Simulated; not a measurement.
## CH₈OSi₂₈: geometry relaxation (part 1 of 6)

System: CH₈OSi₂₈ (slab, 38 atoms in the cell).
Method: DFT PBE+D3(BJ), scalar-relativistic, plane waves, PAW, no spin polarisation.

The structure derives from an entry of the Crystallography Open Database. The input holds or restrains some coordinates. Forces given for the steps count only the free coordinates. Figures and captions count atoms from 1; the log counts them from 0 in places.

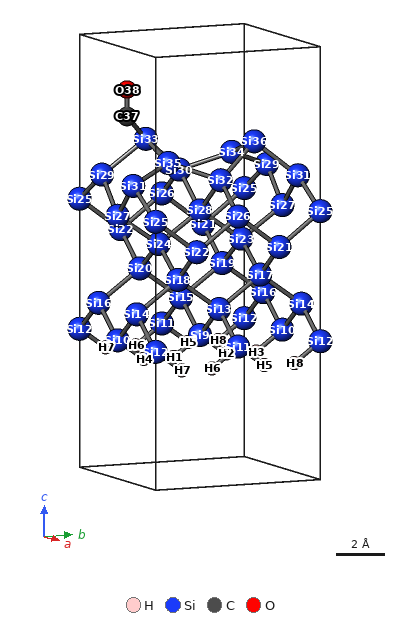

Figure 1. The input geometry (ball-and-stick view of the cell of the calculation, with the vacuum cut short, seen slightly off an axis; atoms are numbered from 1 in the order of the input). An atom can appear more than once, as a periodic image.

### Summary

- outcome: converged under the restraints of the input
- electrons treated: 130
- free energy: −18748.0784 eV
- work function, top face: 4.78 eV
- work function, bottom face: 4.43 eV
- Fermi energy: −0.857 eV
- gap on the k-point mesh: 0.65 eV
- final volume: 1719.05 Å³
- work function (upper face): 4.78 eV
- largest force (length of the vector) at the end, held atoms and coordinates included: 0.479 eV/Å
- hardware: 4 threads of AMD EPYC (Zen 3), 189 GiB of memory available, shared host
- wall time: 71 min (CPU time 4.5 h)
- peak memory: 4.3 GiB

### Notes

Notes on the run: the exchange-correlation potential is rough where the density is thin.

### The input
```yaml
crystal:
  lattice:
    - [7.6671912405, 0.0, 0.0]
    - [0.0, 7.6671912405, 0.0]
    - [0.0, 0.0, 29.2426103782]
  atoms:
    - { symbol: H, position: [0.5, 0.3413258569, 0.2906717249] }
    - { symbol: H, position: [0.5, 0.6586741431, 0.2906717249] }
    - { symbol: H, position: [0.5, 0.8413258569, 0.2906717249] }
    - { symbol: H, position: [0.5, 0.1586741431, 0.2906717249] }
    - { symbol: H, position: [0.0, 0.6586741431, 0.2906717249] }
    - { symbol: H, position: [0.0, 0.3413258569, 0.2906717249] }
    - { symbol: H, position: [0.0, 0.1586741431, 0.2906717249] }
    - { symbol: H, position: [0.0, 0.8413258569, 0.2906717249] }
    - { symbol: Si, position: [0.5, 0.5, 0.3200920123] }
    - { symbol: Si, position: [0.5, 0.0, 0.3200920123] }
    - { symbol: Si, position: [0.0, 0.5, 0.3200920123] }
    - { symbol: Si, position: [0.0, 0.0, 0.3200920123] }
    - { symbol: Si, position: [0.75, 0.5, 0.3664415246] }
    - { symbol: Si, position: [0.75, 0.0, 0.3664415246] }
    - { symbol: Si, position: [0.25, 0.5, 0.3664415246] }
    - { symbol: Si, position: [0.25, 0.0, 0.3664415246] }
    - { symbol: Si, position: [0.75, 0.75, 0.4127910369] }
    - { symbol: Si, position: [0.75, 0.25, 0.4127910369] }
    - { symbol: Si, position: [0.25, 0.75, 0.4127910369] }
    - { symbol: Si, position: [0.25, 0.25, 0.4127910369] }
    - { symbol: Si, position: [0.0013273794, 0.75, 0.4615823599] }
    - { symbol: Si, position: [-0.0013273794, 0.25, 0.4615823599] }
    - { symbol: Si, position: [0.5012195411, 0.75, 0.4568725199] }
    - { symbol: Si, position: [0.4987804589, 0.25, 0.4568725199] }
    - { symbol: Si, position: [0.0, 0.0, 0.5098786539] }
    - { symbol: Si, position: [0.0, 0.5, 0.5098786539] }
    - { symbol: Si, position: [0.5, 0.0, 0.5018668779] }
    - { symbol: Si, position: [0.5, 0.5, 0.5018668779] }
    - { symbol: Si, position: [0.2614780164, 0.0155182387, 0.5536828369] }
    - { symbol: Si, position: [0.2614780164, 0.4844817613, 0.5536828369] }
    - { symbol: Si, position: [0.7385219836, -0.0155182387, 0.5536828369] }
    - { symbol: Si, position: [0.7385219836, 0.5155182387, 0.5536828369] }
    - { symbol: Si, position: [0.3296794717, 0.25, 0.6045578096] }
    - { symbol: Si, position: [0.3763134349, 0.75, 0.579276577] }
    - { symbol: Si, position: [0.6236865651, 0.25, 0.579276577] }
    - { symbol: Si, position: [0.6703205283, 0.75, 0.6045578096] }
    - { symbol: C, position: [0.4432264906, 0.0833333333, 0.6435420174] }
    - { symbol: O, position: [0.4432264906, 0.0833333333, 0.682868192] }
basis:
  ecutwfc: 420
kpoints:
  mp_grid: { grid: [4, 4, 1] }
hamiltonian:
  xc: pbe
  dispersion: d3bj
scf:
  occupations: { method: gaussian, width: 0.05 }
output:
  forces: true
  eigenvalues: true
  write_density: true
  write_potential: true
  elf: true
  volumetric_format: npy
relax:
  adjacent_minimum: "off"
  f_tol: 0.03
  max_steps: 70
  constraints:
    - { sites: [0, 1, 2, 3, 4, 5, 6, 7, 8, 9, 10, 11, 12, 13, 14, 15, 16, 17, 18, 19] }
efield:
  axis: 3
  dipole_correction: true
```

Run as:
```bash
dft run input.yaml --threads 4 --pin off --max-ram 10240MiB --backend cpu --events-out ev --progress --plain --runs-dir out
```

### Log
```
Engine: dft, x86_64-unknown-linux-gnu
Pseudopotentials: kind: paw
Pseudopotential: H, paw, valence charge 1, recommended cutoff 420 eV (normal), H.paw
Pseudopotential: Si, paw, valence charge 4, recommended cutoff 420 eV (normal), Si.paw
Pseudopotential: C, paw, valence charge 4, recommended cutoff 420 eV (normal), C.paw
Pseudopotential: O, paw, valence charge 6, recommended cutoff 420 eV (normal), O.paw
Functional definition: PBE
  parameter kappa = 0.804
  parameter beta = 0.06672455060314922
  exchange = pbe_x(kappa = kappa, mu = beta*pi^2/3)
  correlation = pbe_c(beta = beta)
Crystal: 38 atoms, lattice volume = 1719.051 Å³
Basis set: ecut = 420 eV, 33557 PW (Γ), exchange–correlation on 108×108×400 points (8 copies of the dense FFT grid, shifted against one another)
Bands: 103, of which v1, the nominal top of the filled ones, is band 65 counted from 1 (64 counted from 0)
Symmetry: 1 space group operations
Space group: P1 (ITA 1), of the structure as read, at distance tolerance 1.2e-4 Å
k-points: 10 of 16 (time reversal used)
Non-local potential: H, projectors of the file, l = 0: 2, l = 1: 1
Non-local potential: Si, projectors of the file, l = 0: 2, l = 1: 2, l = 2: 2
Non-local potential: C, projectors of the file, l = 0: 2, l = 1: 2, l = 2: 1
Non-local potential: O, projectors of the file, l = 0: 2, l = 1: 2, l = 2: 1
PAW form: soft (Blöchl's): semilocal exchange-correlation on the pseudo side does not see the compensation charge
PAW one-centre angular grid: H, 110 points (default); XC on 64 Gauss nodes
PAW one-centre angular grid: Si, 110 points (default); XC on 64 Gauss nodes
PAW one-centre angular grid: C, 110 points (default); XC on 64 Gauss nodes
PAW one-centre angular grid: O, 110 points (default); XC on 64 Gauss nodes
Initial density: superposition of atomic densities (neutral atoms: chi_scale 0, normalization atom), corrected by the library's trained network
Initial wavefunctions: pseudopotential atomic-orbital guess
Functional: x = pbe(κ = 0.804, μ = 0.2195149727645171), c = pbe(β = 0.06672455060314922)
SCF iter   1: F=—  HF=-18746.566426 eV  |F-HF|=—  |Δ(HF+E_count)|=         —  Δρ=3.37e-3  dr2=4.94e-1  ethr=1.77e-3  p=-0.419 e·Å  D=-4.41e-2 V/Å  ΔV_dip=1.29 eV  dr2_dipole=8.41e-2  V_vac-E_F(+/−)=5.31/4.02 eV  ⟨swp⟩=7.7  Hψ=5745  notcnv=0  defer=150
efield: sawtooth ramp at fractional position 0.9368 (placed from the atoms, in the widest stretch of the axis that holds none; the zero of the levels goes with the place), width 0.1000; the density the first Hamiltonian is built on has a dipole p = -0.419 e·Å; the dipole correction subtracts the counter field D = -4.41e-2 V/Å, which shifts the + side's vacuum level by +1.29 eV against the − side's; the planar-averaged density in the ramp window peaks in size at 1.3e-5 e/Å³
preconditioner: auto → Resta (q_TF=auto, 1.774 Å⁻¹)  ε∞=2.5  [insulator: Δε(μ)=0.380 eV  Ē_g=8.206 eV  σ=0.050 eV  W_gap=1.00  n_scr=156 (ndim 8)  ℏωp=10.1 eV  f_vac=0.577  D(μ)=0.00/eV (n_scr^D=0)  ε∞_Penn≈2.5  vacuum switching on, ρ_ref=4.9e-3 e/Å³]
SCF iter   2: F=—  HF=-18746.531285 eV  |F-HF|=—  |Δ(HF+E_count)|=   3.51e-2  Δρ=1.68e-3  dr2=3.20e-1  ethr=3.80e-4  p=-0.145 e·Å  D=-1.53e-2 V/Å  ΔV_dip=0.45 eV  dr2_dipole=8.99e-2  V_vac-E_F(+/−)=5.12/4.67 eV  ⟨swp⟩=4.0  Hψ=1804  notcnv=0  defer=325
SCF iter   3: F=—  HF=-18746.504173 eV  |F-HF|=—  |Δ(HF+E_count)|=   2.71e-2  Δρ=1.01e-3  dr2=8.88e-2  ethr=2.46e-4  p=-0.304 e·Å  D=-3.20e-2 V/Å  ΔV_dip=0.94 eV  dr2_dipole=3.81e-2  V_vac-E_F(+/−)=5.16/4.22 eV  ⟨swp⟩=2.5  Hψ=1016  notcnv=0  defer=325
SCF iter   4: F=—  HF=-18746.498378 eV  |F-HF|=—  |Δ(HF+E_count)|=   5.79e-3  Δρ=7.44e-4  dr2=2.41e-2  ethr=6.83e-5  p=-0.218 e·Å  D=-2.30e-2 V/Å  ΔV_dip=0.67 eV  dr2_dipole=6.47e-4  V_vac-E_F(+/−)=5.03/4.36 eV  ⟨swp⟩=1.4  Hψ=1197  notcnv=0  defer=320
SCF iter   5: F=—  HF=-18746.497035 eV  |F-HF|=—  |Δ(HF+E_count)|=   1.34e-3  Δρ=3.07e-4  dr2=2.54e-3  ethr=1.86e-5  p=-0.212 e·Å  D=-2.23e-2 V/Å  ΔV_dip=0.65 eV  dr2_dipole=5.11e-6  V_vac-E_F(+/−)=5.01/4.36 eV  ⟨swp⟩=2.7  Hψ=1212  notcnv=0  defer=320
SCF iter   6: F=—  HF=-18746.497296 eV  |F-HF|=—  |Δ(HF+E_count)|=   2.61e-4  Δρ=1.25e-4  dr2=3.85e-4  ethr=1.96e-6  p=-0.204 e·Å  D=-2.15e-2 V/Å  ΔV_dip=0.63 eV  dr2_dipole=2.44e-6  V_vac-E_F(+/−)=4.99/4.36 eV  ⟨swp⟩=2.1  Hψ=1330  notcnv=0  defer=320
SCF iter   7: F=—  HF=-18746.497385 eV  |F-HF|=—  |Δ(HF+E_count)|=   8.94e-5  Δρ=5.43e-5  dr2=5.05e-5  ethr=2.96e-7  p=-0.202 e·Å  D=-2.13e-2 V/Å  ΔV_dip=0.62 eV  dr2_dipole=1.32e-6  V_vac-E_F(+/−)=4.98/4.36 eV  ⟨swp⟩=2.0  Hψ=1422  notcnv=0  defer=320
SCF iter   8: F=-18746.497402 eV  HF=-18746.497399 eV  |F-HF|=2.87e-6  |Δ(HF+E_count)|=   1.38e-5  Δρ=1.78e-5  dr2=6.45e-6  ethr=1.73e-8  p=-0.201 e·Å  D=-2.11e-2 V/Å  ΔV_dip=0.62 eV  dr2_dipole=2.66e-7  V_vac-E_F(+/−)=4.98/4.36 eV  ⟨swp⟩=29.0  Hψ=13046  notcnv=0
WARN: dispersion: an atom stands within reach of a switch of its C6 between two reference coordination numbers of its element: through that C6 alone, e_disp changes by 0.025 eV or more while the distances to its neighbours run over a stretch of 0.05 Å that contains this geometry (sites counted from 0 in the run's list of atoms or, in a supercell that it derives, in that cell's: here a list of 38) — site 33 (Si): coordination number 3.323 (about 3.17 to 3.47 with every neighbour 0.05 Å farther or nearer), switch near 3.404 between the references 2.941 (weight 0.65) and 3.868 (weight 0.35), e_disp changing by some 0.03 eV; site 34 (Si): coordination number 3.470 (about 3.29 to 3.65 with every neighbour 0.05 Å farther or nearer), switch near 3.404 between the references 3.868 (weight 0.62) and 2.941 (weight 0.38), e_disp changing by some 0.03 eV; some 0.06 eV in sum. This is how the published method behaves, and the energy and the forces stay consistent. Where you compare this geometry's total energy with another's, compare their components.e_disp too, and, where the geometries are yours to choose, keep both on one side of the switch, which a site's coordination number tells: a relaxation that ends in reach of it can search the other side under relax.adjacent_minimum: search, except where no move that the cell, the constraints and the symmetry allow carries the atom there
SCF 1 converged in 8 iterations: F = -18746.497402 eV  dr2 = 6.45e-6
  Residual-converged pass: ⟨swp⟩=1.1  Hψ=1071  notcnv=0  max |occ|·‖R‖ = 7.0e-9 eV (tolerance 1.0e-8 eV)  dr2=6.45e-6  dr2_onsite=1.06e-7  max |Δocc| = 3.1e-14
  greatest PAW one-centre occupation: 0.891 electrons in one spin orbital (limit 2), on the O atom at site 37 (counted from 0), in its partial waves of l = 0
relax step   1: F+E_penalty+E_count = -18746.49740178 eV  Δ(F+E_penalty+E_count) = +0.000e0 eV  max|allowed force component| = 2.412e0 eV/Å  Δτ_max = 0.0000 Å  (8 SCF iters, dr2 threshold 2.25e-5 eV, accepted)
Initial density: handed on by an earlier stage of this run
Initial wavefunctions: those handed on with the density
iter 1 solved again at ethr=3.46e-4 eV; its pass at ethr=3.10e-3 eV (dr2=4.50e-1 eV) is discarded
SCF iter   1: F=—  HF=-18746.995442 eV  |F-HF|=—  |Δ(HF+E_count)|=         —  Δρ=7.05e-3  dr2=4.48e-1  ethr=3.46e-4  p=-0.201 e·Å  D=-2.11e-2 V/Å  ΔV_dip=0.62 eV  dr2_dipole=8.33e-5  V_vac-E_F(+/−)=5.01/4.39 eV  ⟨swp⟩=1.9  Hψ=3943  notcnv=0  defer=321
efield: sawtooth ramp at fractional position 0.9368 (handed on by an earlier solve), width 0.1000; the density the first Hamiltonian is built on has a dipole p = -0.201 e·Å; the dipole correction subtracts the counter field D = -2.11e-2 V/Å, which shifts the + side's vacuum level by +0.62 eV against the − side's; the planar-averaged density in the ramp window peaks in size at 1.7e-6 e/Å³
preconditioner: auto → Resta (q_TF=auto, 1.774 Å⁻¹)  ε∞=2.5  [insulator: Δε(μ)=0.245 eV  Ē_g=8.182 eV  σ=0.050 eV  W_gap=1.00  n_scr=156 (ndim 8)  ℏωp=10.1 eV  f_vac=0.579  D(μ)=0.01/eV (n_scr^D=0)  ε∞_Penn≈2.5  vacuum switching on, ρ_ref=4.9e-3 e/Å³]
SCF iter   2: F=—  HF=-18746.905600 eV  |F-HF|=—  |Δ(HF+E_count)|=   8.98e-2  Δρ=3.33e-3  dr2=8.83e-2  ethr=3.44e-4  p=-0.226 e·Å  D=-2.38e-2 V/Å  ΔV_dip=0.70 eV  dr2_dipole=1.72e-3  V_vac-E_F(+/−)=5.14/4.45 eV  ⟨swp⟩=2.3  Hψ=1411  notcnv=0  defer=321
SCF iter   3: F=—  HF=-18746.901430 eV  |F-HF|=—  |Δ(HF+E_count)|=   4.17e-3  Δρ=1.68e-3  dr2=5.97e-2  ethr=6.79e-5  p=-0.266 e·Å  D=-2.80e-2 V/Å  ΔV_dip=0.82 eV  dr2_dipole=5.71e-3  V_vac-E_F(+/−)=5.16/4.34 eV  ⟨swp⟩=2.0  Hψ=1728  notcnv=0  defer=325
SCF iter   4: F=—  HF=-18746.895897 eV  |F-HF|=—  |Δ(HF+E_count)|=   5.53e-3  Δρ=4.73e-4  dr2=1.69e-2  ethr=4.59e-5  p=-0.223 e·Å  D=-2.35e-2 V/Å  ΔV_dip=0.69 eV  dr2_dipole=6.12e-3  V_vac-E_F(+/−)=5.15/4.46 eV  ⟨swp⟩=2.0  Hψ=1538  notcnv=0  defer=325
SCF iter   5: F=—  HF=-18746.894586 eV  |F-HF|=—  |Δ(HF+E_count)|=   1.31e-3  Δρ=3.29e-4  dr2=2.28e-3  ethr=1.30e-5  p=-0.257 e·Å  D=-2.70e-2 V/Å  ΔV_dip=0.79 eV  dr2_dipole=6.03e-4  V_vac-E_F(+/−)=5.18/4.39 eV  ⟨swp⟩=1.3  Hψ=1089  notcnv=0  defer=325
SCF iter   6: F=—  HF=-18746.894447 eV  |F-HF|=—  |Δ(HF+E_count)|=   1.39e-4  Δρ=1.39e-4  dr2=3.63e-4  ethr=1.76e-6  p=-0.247 e·Å  D=-2.60e-2 V/Å  ΔV_dip=0.76 eV  dr2_dipole=9.22e-7  V_vac-E_F(+/−)=5.17/4.40 eV  ⟨swp⟩=2.0  Hψ=1450  notcnv=0  defer=325
SCF iter   7: F=-18746.894431 eV  HF=-18746.894432 eV  |F-HF|=1.56e-6  |Δ(HF+E_count)|=   1.43e-5  Δρ=4.42e-5  dr2=2.76e-5  ethr=7.69e-8  p=-0.247 e·Å  D=-2.60e-2 V/Å  ΔV_dip=0.76 eV  dr2_dipole=6.67e-8  V_vac-E_F(+/−)=5.17/4.41 eV  ⟨swp⟩=25.6  Hψ=12265  notcnv=0
WARN: dispersion: an atom stands within reach of a switch of its C6 between two reference coordination numbers of its element: through that C6 alone, e_disp changes by 0.025 eV or more while the distances to its neighbours run over a stretch of 0.05 Å that contains this geometry (sites counted from 0 in the run's list of atoms or, in a supercell that it derives, in that cell's: here a list of 38) — site 34 (Si): coordination number 3.349 (about 3.20 to 3.50 with every neighbour 0.05 Å farther or nearer), switch near 3.404 between the references 2.941 (weight 0.60) and 3.868 (weight 0.40), e_disp changing by some 0.03 eV. This is how the published method behaves, and the energy and the forces stay consistent. Where you compare this geometry's total energy with another's, compare their components.e_disp too, and, where the geometries are yours to choose, keep both on one side of the switch, which a site's coordination number tells: a relaxation that ends in reach of it can search the other side under relax.adjacent_minimum: search, except where no move that the cell, the constraints and the symmetry allow carries the atom there
SCF 2 converged in 7 iterations: F = -18746.894431 eV  dr2 = 2.76e-5
  greatest PAW one-centre occupation: 0.886 electrons in one spin orbital (limit 2), on the O atom at site 37 (counted from 0), in its partial waves of l = 0
relax step   2: F+E_penalty+E_count = -18746.89443069 eV  Δ(F+E_penalty+E_count) = -3.970e-1 eV  max|allowed force component| = 3.099e0 eV/Å  Δτ_max = 0.1955 Å  (7 SCF iters, dr2 threshold 1.00e-4 eV, accepted)
[... from here on the SCF iterations and repeated set-up lines of each step are left out, up to the last step ...]
SCF 3 converged in 7 iterations: F = -18747.053380 eV  dr2 = 1.16e-5
relax step   3: F+E_penalty+E_count = -18747.05338037 eV  Δ(F+E_penalty+E_count) = -1.589e-1 eV  max|allowed force component| = 1.807e0 eV/Å  Δτ_max = 0.1864 Å  (7 SCF iters, dr2 threshold 1.00e-4 eV, accepted)
SCF 4 converged in 7 iterations: F = -18747.120270 eV  dr2 = 1.25e-5
relax step   4: F+E_penalty+E_count = -18747.12026965 eV  Δ(F+E_penalty+E_count) = -6.689e-2 eV  max|allowed force component| = 6.279e-1 eV/Å  Δτ_max = 0.1953 Å  (7 SCF iters, dr2 threshold 1.00e-4 eV, accepted)
SCF 5 converged in 7 iterations: F = -18747.199404 eV  dr2 = 1.42e-5
relax step   5: F+E_penalty+E_count = -18747.19940358 eV  Δ(F+E_penalty+E_count) = -7.913e-2 eV  max|allowed force component| = 4.205e-1 eV/Å  Δτ_max = 0.2000 Å  (7 SCF iters, dr2 threshold 4.76e-5 eV, accepted)
SCF 6 converged in 7 iterations: F = -18747.304546 eV  dr2 = 9.76e-6
relax step   6: F+E_penalty+E_count = -18747.30454646 eV  Δ(F+E_penalty+E_count) = -1.051e-1 eV  max|allowed force component| = 4.475e-1 eV/Å  Δτ_max = 0.1957 Å  (7 SCF iters, dr2 threshold 2.13e-5 eV, accepted)
SCF 7 converged in 7 iterations: F = -18747.396290 eV  dr2 = 2.30e-5
relax step   7: F+E_penalty+E_count = -18747.39628971 eV  Δ(F+E_penalty+E_count) = -9.174e-2 eV  max|allowed force component| = 3.286e-1 eV/Å  Δτ_max = 0.1951 Å  (7 SCF iters, dr2 threshold 8.98e-5 eV, accepted)
SCF 8 converged in 7 iterations: F = -18747.452222 eV  dr2 = 4.61e-6
relax step   8: F+E_penalty+E_count = -18747.45222185 eV  Δ(F+E_penalty+E_count) = -5.593e-2 eV  max|allowed force component| = 2.123e-1 eV/Å  Δτ_max = 0.1938 Å  (7 SCF iters, dr2 threshold 5.82e-5 eV, accepted)
SCF 9 converged in 7 iterations: F = -18747.475829 eV  dr2 = 2.63e-6
relax step   9: F+E_penalty+E_count = -18747.47582882 eV  Δ(F+E_penalty+E_count) = -2.361e-2 eV  max|allowed force component| = 1.416e0 eV/Å  Δτ_max = 0.1951 Å  (7 SCF iters, dr2 threshold 1.88e-5 eV, accepted)
SCF 10 converged in 7 iterations: F = -18747.512076 eV  dr2 = 7.66e-6
relax step  10: F+E_penalty+E_count = -18747.51207593 eV  Δ(F+E_penalty+E_count) = -3.625e-2 eV  max|allowed force component| = 1.147e0 eV/Å  Δτ_max = 0.1917 Å  (7 SCF iters, dr2 threshold 1.00e-4 eV, accepted)
SCF 11 converged in 6 iterations: F = -18747.535750 eV  dr2 = 9.93e-5
relax step  11: F+E_penalty+E_count = -18747.53574973 eV  Δ(F+E_penalty+E_count) = -2.367e-2 eV  max|allowed force component| = 1.251e0 eV/Å  Δτ_max = 0.1951 Å  (6 SCF iters, dr2 threshold 1.00e-4 eV, accepted)
SCF 12 converged in 6 iterations: F = -18747.566066 eV  dr2 = 7.46e-5
relax step  12: F+E_penalty+E_count = -18747.56606580 eV  Δ(F+E_penalty+E_count) = -3.032e-2 eV  max|allowed force component| = 1.842e-1 eV/Å  Δτ_max = 0.2000 Å  (6 SCF iters, dr2 threshold 1.00e-4 eV, accepted)
SCF 13 converged in 8 iterations: F = -18747.588048 eV  dr2 = 6.22e-7
relax step  13: F+E_penalty+E_count = -18747.58804759 eV  Δ(F+E_penalty+E_count) = -2.198e-2 eV  max|allowed force component| = 2.977e-1 eV/Å  Δτ_max = 0.1958 Å  (8 SCF iters, dr2 threshold 2.12e-6 eV, accepted)
SCF 14 converged in 8 iterations: F = -18747.599058 eV  dr2 = 1.47e-6
relax step  14: F+E_penalty+E_count = -18747.59905801 eV  Δ(F+E_penalty+E_count) = -1.101e-2 eV  max|allowed force component| = 6.243e-1 eV/Å  Δτ_max = 0.1939 Å  (8 SCF iters, dr2 threshold 5.54e-6 eV, accepted)
SCF 15 converged in 7 iterations: F = -18747.611422 eV  dr2 = 7.80e-6
relax step  15: F+E_penalty+E_count = -18747.61142166 eV  Δ(F+E_penalty+E_count) = -1.236e-2 eV  max|allowed force component| = 4.190e-1 eV/Å  Δτ_max = 0.1992 Å  (7 SCF iters, dr2 threshold 1.00e-4 eV, accepted)
SCF 16 converged in 7 iterations: F = -18747.615815 eV  dr2 = 7.68e-6
relax step  16: F+E_penalty+E_count = -18747.61581509 eV  Δ(F+E_penalty+E_count) = -4.393e-3 eV  max|allowed force component| = 4.309e-1 eV/Å  Δτ_max = 0.1953 Å  (7 SCF iters, dr2 threshold 7.91e-5 eV, accepted)
SCF 17 converged in 7 iterations: F = -18747.632961 eV  dr2 = 8.59e-6
relax step  17: F+E_penalty+E_count = -18747.63296074 eV  Δ(F+E_penalty+E_count) = -1.715e-2 eV  max|allowed force component| = 9.616e-1 eV/Å  Δτ_max = 0.1988 Å  (7 SCF iters, dr2 threshold 8.36e-5 eV, accepted)
SCF 18 converged in 7 iterations: F = -18747.673785 eV  dr2 = 5.52e-6
relax step  18: F+E_penalty+E_count = -18747.67378511 eV  Δ(F+E_penalty+E_count) = -4.082e-2 eV  max|allowed force component| = 4.595e-1 eV/Å  Δτ_max = 0.1959 Å  (7 SCF iters, dr2 threshold 1.00e-4 eV, accepted)
SCF 19 converged in 7 iterations: F = -18747.755786 eV  dr2 = 7.01e-6
```
